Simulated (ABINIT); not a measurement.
System: Ti₂Sn, space group P6_3/mmc (No. 194).

The given structure:
```yaml
crystal:
  lattice:
    - [4.65300, 0.00000, 0.00000]
    - [-2.32650, 4.02962, 0.00000]
    - [0.00000, 0.00000, 5.70000]
  atoms:
    - { symbol: Sn, position: [0.66667, 0.33333, 0.75000] }
    - { symbol: Sn, position: [0.33333, 0.66667, 0.25000] }
    - { symbol: Ti, position: [0.00000, 0.00000, 0.50000] }
    - { symbol: Ti, position: [0.00000, 0.00000, 0.00000] }
    - { symbol: Ti, position: [0.66667, 0.33333, 0.25000] }
    - { symbol: Ti, position: [0.33333, 0.66667, 0.75000] }
```

Computed with ABINIT 10.8.3: plane-wave DFT, no spin polarisation; energies at scaled volumes of the given cell, shape and fractions fixed, counted from the fit's minimum, third-order Birch-Murnaghan fit. Level: PBEsol.

| setting | value |
| --- | --- |
| k mesh | 7×7×5 |
| occupations | Fermi–Dirac |
| smearing width | 0.05 eV |
| potentials | JTH PAW PBE v2.0 |
| wave cutoff | 598.7 eV |
| program settings | ecut fine grid 1197.3 eV |

Describe the result: the energy and pressure against volume. The volume takes the values 16.74, 17.10, 17.46, 17.81, 18.17, 18.52, 18.88 Å³/atom.

A third-order Birch–Murnaghan fit gives V0 = 17.77 Å³/atom, B0 = 124 GPa and B′ = 4.7. The energy is 25.65 meV/atom at volume 16.74 Å³/atom and 24.14 meV/atom at 18.88 Å³/atom; the lowest computed point is at volume 17.81 Å³/atom (0.10 meV/atom), in a single well. The pressure falls from 8.43 GPa at volume 16.74 Å³/atom to −6.63 GPa at 18.88 Å³/atom, and changes sign near 17.77 Å³/atom.

```csv
volume (Å³/atom),energy (meV/atom),pressure (GPa)
16.74,25.65,8.43
17.10,10.50,5.20
17.46,2.16,2.29
17.81,0.10,-0.30
18.17,3.35,-2.64
18.52,11.53,-4.74
18.88,24.14,-6.63
```

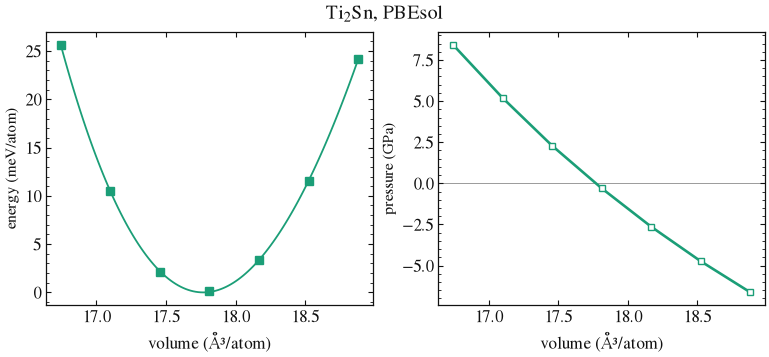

Note: pressures at fixed basis lie under the slope of the energies; shape and atomic fractions are frozen while scaling, which makes layered, chain and framework solids too stiff.

Time and hardware: the PBEsol equation of state behind this (6 atoms in its input) took 25 min on one thread of Arm Neoverse V2. Command: `abinit run.abi > log 2>&1`. The host was shared with other jobs, which can slow a run.
